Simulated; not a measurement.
# AlH₃+ (doublet): RPA-PBE over a scan of the distance Al1–H3, cc-pVTZ

How well do these functionals follow the top wave-function level for AlH₃+ (doublet) over a scan of the distance Al1–H3?

Program: an electronic-structure code, Gaussian basis. Level of theory: cc-pVTZ, all electrons in the functionals, frozen cores in the correlation of double hybrids and RPA. These are calculated values, not measurements.

Plan: RPA-PBE, at 1.243 Å; 1.411 Å; 1.560 Å; 1.722 Å; 1.913 Å; 2.125 Å; 2.513 Å; 2.820 Å; 3.411 Å; 4.190 Å; 5.419 Å.

20 further runs of the same task are left out: 20 for a known fault of the program.

## 1. The system

The geometry derives from a PBE0/def2-TZVP stationary point (not a proven minimum). One bond is set to the value named and the two fragments are kept rigid.

4 atoms, charge 1, spin multiplicity 2.

Atoms are counted from 1 here; the program's logs count them from 0.

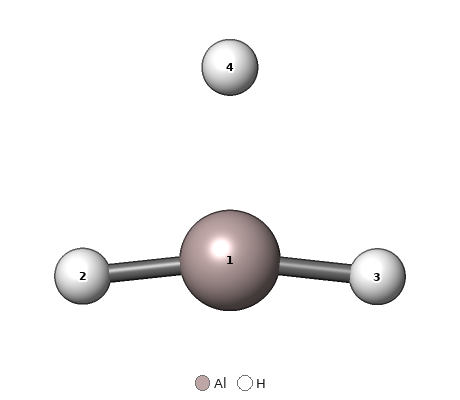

The structure; aluminium light grey, hydrogen white; atoms are numbered from 1 in the order of the file.

Coordinates:

```
Al    0.0000    0.0571    0.0000
H     0.0000    0.2262   -1.5512
H     0.0000    0.2262    1.5512
H     0.0000   -1.9820    0.0000
```

No dispersion term is added.

The geometry shown and the zero of energy belong to the point 1.560 Å. The yardstick, FCI, and other wave-function levels (R restricted, U unrestricted, valence and pair active spaces) come from earlier runs.

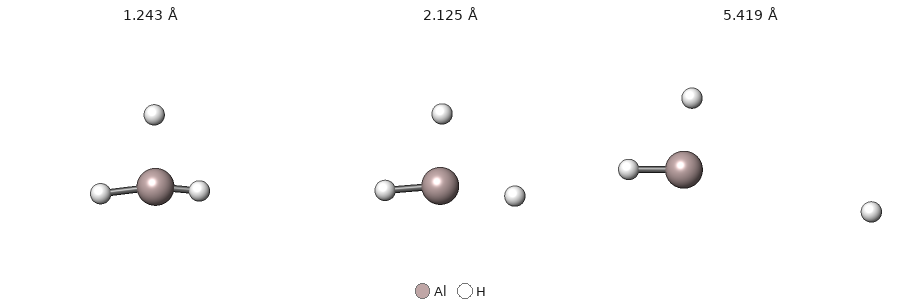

Three points of the scan; sticks are drawn by distance.

## 2. RPA-PBE, 1.243 Å

Input file in.yaml:

```yaml
crystal:
  periodic: [false, false, false]
  atoms:
    - {symbol: Al, position_ang: [0.000000, 0.058298, 0.010599]}
    - {symbol: H, position_ang: [0.000000, 0.227340, -1.540599]}
    - {symbol: H, position_ang: [0.000000, 0.192958, 1.246283]}
    - {symbol: H, position_ang: [0.000000, -1.980874, 0.010599]}
basis:
  gaussian: {orbitals: cc-pVTZ}
total_charge: 1
magnetization: {spin_polarized: true, initial_magnetization: 1}
hamiltonian: {xc: {name: PBE}}
correlation: {method: rpa, electrons: outside_noble_gas}
```

Started as:

```console
dft run in.yaml --threads 1 --pin off --events-out ev --progress --plain --max-ram 4096MiB --backend cpu
```

The program printed:

```text
Functional definition: PBE
  name "PBE"
  cite "Perdew, Burke & Ernzerhof, Phys. Rev. Lett. 77, 3865 (1996) doi:10.1103/PhysRevLett.77.3865"
  parent pbe
  parameter kappa = 0.804
  parameter beta = 0.06672455060314922
  exchange = pbe_x(kappa = kappa, mu = beta*pi^2/3)
  correlation = pbe_c(beta = beta)
438 factors; integrals over basis functions are off by at most 1.7e-3 eV
mean field evaluation 1: about -6627.8421 eV, gradient 1.4e1 eV
mean field evaluation 2: about -6627.8357 eV, gradient 1.4e1 eV
mean field evaluation 4: about -6629.4143 eV, gradient 1.2e0 eV
mean field evaluation 8: about -6629.4297 eV, gradient 3.9e-2 eV
mean field evaluation 16: about -6629.4297 eV, gradient 3.0e-6 eV
mean field -6629.42969150 eV, -243.6270475739 hartree, gradient 3.0e-6 eV, S^2 0.752026; 0 other end points of the search recorded, 0 dependent functions left out
5 core orbitals not correlated: weight in the atoms' cores, before any rotation towards them, 1.000 or more for the frozen orbitals, at most 0.000 for the correlated occupied ones
reference -6618.79484749 eV, -243.2362242648 hartree; 3, 2 occupied and 68, 69 virtual orbitals, 438 factors
Total energy: -6623.59709616 eV, -243.4127036485 hartree
```

Run time: 1 s. Hardware: 1 thread of AMD EPYC 7R13, shared host.

From the report: ⟨S²⟩ of the determinant 0.752 (pure doublet: 0.75).

## 3. RPA-PBE, 1.411 Å

Input file in.yaml:

```yaml
crystal:
  periodic: [false, false, false]
  atoms:
    - {symbol: Al, position_ang: [0.000000, 0.057687, 0.004988]}
    - {symbol: H, position_ang: [0.000000, 0.226729, -1.546210]}
    - {symbol: H, position_ang: [0.000000, 0.210546, 1.407684]}
    - {symbol: H, position_ang: [0.000000, -1.981485, 0.004988]}
basis:
  gaussian: {orbitals: cc-pVTZ}
total_charge: 1
magnetization: {spin_polarized: true, initial_magnetization: 1}
hamiltonian: {xc: {name: PBE}}
correlation: {method: rpa, electrons: outside_noble_gas}
```

Launched as before.

The program printed:

```text
Functional definition: PBE
  name "PBE"
  cite "Perdew, Burke & Ernzerhof, Phys. Rev. Lett. 77, 3865 (1996) doi:10.1103/PhysRevLett.77.3865"
  parent pbe
  parameter kappa = 0.804
  parameter beta = 0.06672455060314922
  exchange = pbe_x(kappa = kappa, mu = beta*pi^2/3)
  correlation = pbe_c(beta = beta)
440 factors; integrals over basis functions are off by at most 1.8e-3 eV
mean field evaluation 1: about -6629.0365 eV, gradient 1.3e1 eV
mean field evaluation 2: about -6629.0307 eV, gradient 1.3e1 eV
mean field evaluation 4: about -6630.4117 eV, gradient 1.3e0 eV
mean field evaluation 8: about -6630.4276 eV, gradient 4.1e-2 eV
mean field evaluation 16: about -6630.4276 eV, gradient 3.4e-6 eV
mean field -6630.42761843 eV, -243.6637207119 hartree, gradient 3.4e-6 eV, S^2 0.752169; 0 other end points of the search recorded, 0 dependent functions left out
5 core orbitals not correlated: weight in the atoms' cores, before any rotation towards them, 1.000 or more for the frozen orbitals, at most 0.000 for the correlated occupied ones
reference -6619.75211268 eV, -243.2714031120 hartree; 3, 2 occupied and 68, 69 virtual orbitals, 440 factors
Total energy: -6624.57105773 eV, -243.4484960762 hartree
```

Wall time 1 s (1 thread of AMD EPYC 7R13, shared host).

From the report: ⟨S²⟩ of the determinant 0.752 (pure doublet: 0.75).

## 4. RPA-PBE, 1.560 Å

Input file in.yaml:

```yaml
crystal:
  periodic: [false, false, false]
  atoms:
    - {symbol: Al, position_ang: [0.000000, 0.057143, 0.000000]}
    - {symbol: H, position_ang: [0.000000, 0.226182, -1.551199]}
    - {symbol: H, position_ang: [0.000000, 0.226189, 1.551197]}
    - {symbol: H, position_ang: [0.000000, -1.982029, 0.000004]}
basis:
  gaussian: {orbitals: cc-pVTZ}
total_charge: 1
magnetization: {spin_polarized: true, initial_magnetization: 1}
hamiltonian: {xc: {name: PBE}}
correlation: {method: rpa, electrons: outside_noble_gas}
```

Launched as before.

The program printed:

```text
Functional definition: PBE
  name "PBE"
  cite "Perdew, Burke & Ernzerhof, Phys. Rev. Lett. 77, 3865 (1996) doi:10.1103/PhysRevLett.77.3865"
  parent pbe
  parameter kappa = 0.804
  parameter beta = 0.06672455060314922
  exchange = pbe_x(kappa = kappa, mu = beta*pi^2/3)
  correlation = pbe_c(beta = beta)
441 factors; integrals over basis functions are off by at most 1.3e-3 eV
mean field evaluation 1: about -6629.4078 eV, gradient 1.2e1 eV
mean field evaluation 2: about -6629.4011 eV, gradient 1.2e1 eV
mean field evaluation 4: about -6630.6412 eV, gradient 1.4e0 eV
mean field evaluation 8: about -6630.6586 eV, gradient 9.3e-3 eV
mean field evaluation 16: about -6630.6586 eV, gradient 3.9e-6 eV
mean field -6630.65859594 eV, -243.6722089792 hartree, gradient 2.7e-6 eV, S^2 0.752459; 0 other end points of the search recorded, 0 dependent functions left out
5 core orbitals not correlated: weight in the atoms' cores, before any rotation towards them, 1.000 or more for the frozen orbitals, at most 0.000 for the correlated occupied ones
reference -6619.90547320 eV, -243.2770390069 hartree; 3, 2 occupied and 68, 69 virtual orbitals, 441 factors
Total energy: -6624.77206015 eV, -243.4558827789 hartree
```

It took 1 s on 1 thread of AMD EPYC 7R13, shared host.

From the report: ⟨S²⟩ of the determinant 0.752 (pure doublet: 0.75).

## 5. RPA-PBE, 1.722 Å

Input file in.yaml:

```yaml
crystal:
  periodic: [false, false, false]
  atoms:
    - {symbol: Al, position_ang: [0.000000, 0.056555, -0.005397]}
    - {symbol: H, position_ang: [0.000000, 0.225597, -1.556595]}
    - {symbol: H, position_ang: [0.000000, 0.243107, 1.706468]}
    - {symbol: H, position_ang: [0.000000, -1.982617, -0.005397]}
basis:
  gaussian: {orbitals: cc-pVTZ}
total_charge: 1
magnetization: {spin_polarized: true, initial_magnetization: 1}
hamiltonian: {xc: {name: PBE}}
correlation: {method: rpa, electrons: outside_noble_gas}
```

Same command.

The program printed:

```text
Functional definition: PBE
  name "PBE"
  cite "Perdew, Burke & Ernzerhof, Phys. Rev. Lett. 77, 3865 (1996) doi:10.1103/PhysRevLett.77.3865"
  parent pbe
  parameter kappa = 0.804
  parameter beta = 0.06672455060314922
  exchange = pbe_x(kappa = kappa, mu = beta*pi^2/3)
  correlation = pbe_c(beta = beta)
441 factors; integrals over basis functions are off by at most 1.2e-3 eV
mean field evaluation 1: about -6629.4200 eV, gradient 1.1e1 eV
mean field evaluation 2: about -6629.4125 eV, gradient 1.1e1 eV
mean field evaluation 4: about -6630.5161 eV, gradient 1.5e0 eV
mean field evaluation 8: about -6630.5380 eV, gradient 2.9e-1 eV
mean field evaluation 16: about -6630.5392 eV, gradient 6.2e-5 eV
mean field -6630.53920980 eV, -243.6678216193 hartree, gradient 1.6e-6 eV, S^2 0.753189; 1 other end points of the search recorded, 0 dependent functions left out
5 core orbitals not correlated: weight in the atoms' cores, before any rotation towards them, 1.000 or more for the frozen orbitals, at most 0.000 for the correlated occupied ones
reference -6619.66665850 eV, -243.2682627287 hartree; 3, 2 occupied and 68, 69 virtual orbitals, 441 factors
Total energy: -6624.62192910 eV, -243.4503655643 hartree
```

Run time: 1.3 s. Hardware: 1 thread of AMD EPYC 7R13, shared host.

From the report: ⟨S²⟩ of the determinant 0.753 (pure doublet: 0.75).

From 1.560 Å: +14.5 kJ/mol.

## 6. RPA-PBE, 1.913 Å

Input file in.yaml:

```yaml
crystal:
  periodic: [false, false, false]
  atoms:
    - {symbol: Al, position_ang: [0.000000, 0.055860, -0.011775]}
    - {symbol: H, position_ang: [0.000000, 0.224902, -1.562973]}
    - {symbol: H, position_ang: [0.000000, 0.263103, 1.889966]}
    - {symbol: H, position_ang: [0.000000, -1.983312, -0.011775]}
basis:
  gaussian: {orbitals: cc-pVTZ}
total_charge: 1
magnetization: {spin_polarized: true, initial_magnetization: 1}
hamiltonian: {xc: {name: PBE}}
correlation: {method: rpa, electrons: outside_noble_gas}
```

Same command.

The program printed:

```text
Functional definition: PBE
  name "PBE"
  cite "Perdew, Burke & Ernzerhof, Phys. Rev. Lett. 77, 3865 (1996) doi:10.1103/PhysRevLett.77.3865"
  parent pbe
  parameter kappa = 0.804
  parameter beta = 0.06672455060314922
  exchange = pbe_x(kappa = kappa, mu = beta*pi^2/3)
  correlation = pbe_c(beta = beta)
442 factors; integrals over basis functions are off by at most 1.2e-3 eV
mean field evaluation 1: about -6629.1428 eV, gradient 1.0e1 eV
mean field evaluation 2: about -6629.1334 eV, gradient 1.0e1 eV
mean field evaluation 4: about -6629.8441 eV, gradient 4.5e0 eV
mean field evaluation 8: about -6630.1593 eV, gradient 2.5e-1 eV
mean field evaluation 16: about -6630.1607 eV, gradient 2.8e-4 eV
mean field -6630.16068825 eV, -243.6539112090 hartree, gradient 8.6e-6 eV, S^2 0.755667; 1 other end points of the search recorded, 0 dependent functions left out
5 core orbitals not correlated: weight in the atoms' cores, before any rotation towards them, 1.000 or more for the frozen orbitals, at most 0.000 for the correlated occupied ones
reference -6619.10913686 eV, -243.2477741862 hartree; 3, 2 occupied and 68, 69 virtual orbitals, 442 factors
Total energy: -6624.21658149 eV, -243.4354693145 hartree
```

Run time: 1.2 s. Hardware: 1 thread of AMD EPYC 7R13, shared host.

From the report: ⟨S²⟩ of the determinant 0.756 (pure doublet: 0.75).

From 1.560 Å: +53.6 kJ/mol.

## 7. RPA-PBE, 2.125 Å

Input file in.yaml:

```yaml
crystal:
  periodic: [false, false, false]
  atoms:
    - {symbol: Al, position_ang: [0.000000, 0.055088, -0.018855]}
    - {symbol: H, position_ang: [0.000000, 0.224130, -1.570053]}
    - {symbol: H, position_ang: [0.000000, 0.285299, 2.093638]}
    - {symbol: H, position_ang: [0.000000, -1.984084, -0.018855]}
basis:
  gaussian: {orbitals: cc-pVTZ}
total_charge: 1
magnetization: {spin_polarized: true, initial_magnetization: 1}
hamiltonian: {xc: {name: PBE}}
correlation: {method: rpa, electrons: outside_noble_gas}
```

Same command.

The program printed:

```text
Functional definition: PBE
  name "PBE"
  cite "Perdew, Burke & Ernzerhof, Phys. Rev. Lett. 77, 3865 (1996) doi:10.1103/PhysRevLett.77.3865"
  parent pbe
  parameter kappa = 0.804
  parameter beta = 0.06672455060314922
  exchange = pbe_x(kappa = kappa, mu = beta*pi^2/3)
  correlation = pbe_c(beta = beta)
441 factors; integrals over basis functions are off by at most 1.3e-3 eV
mean field evaluation 1: about -6628.2294 eV, gradient 1.1e1 eV
mean field evaluation 2: about -6628.2168 eV, gradient 1.1e1 eV
mean field evaluation 4: about -6629.3038 eV, gradient 4.4e0 eV
mean field evaluation 8: about -6629.6403 eV, gradient 4.6e-1 eV
mean field evaluation 16: about -6629.6432 eV, gradient 3.0e-4 eV
mean field evaluation 32: about -6628.2449 eV, gradient 5.8e0 eV
mean field -6629.64323578 eV, -243.6348951812 hartree, gradient 7.4e-6 eV, S^2 0.766764; 5 other end points of the search recorded, 0 dependent functions left out
5 core orbitals not correlated: weight in the atoms' cores, before any rotation towards them, 1.000 or more for the frozen orbitals, at most 0.000 for the correlated occupied ones
reference -6618.37456402 eV, -243.2207791322 hartree; 3, 2 occupied and 68, 69 virtual orbitals, 441 factors
Total energy: -6623.68615609 eV, -243.4159765405 hartree
```

Wall time 2.1 s (1 thread of AMD EPYC 7R13, shared host).

From the report: ⟨S²⟩ of the determinant 0.767 (pure doublet: 0.75).

From 1.560 Å: +104.8 kJ/mol.

[end of part 1 of 2]
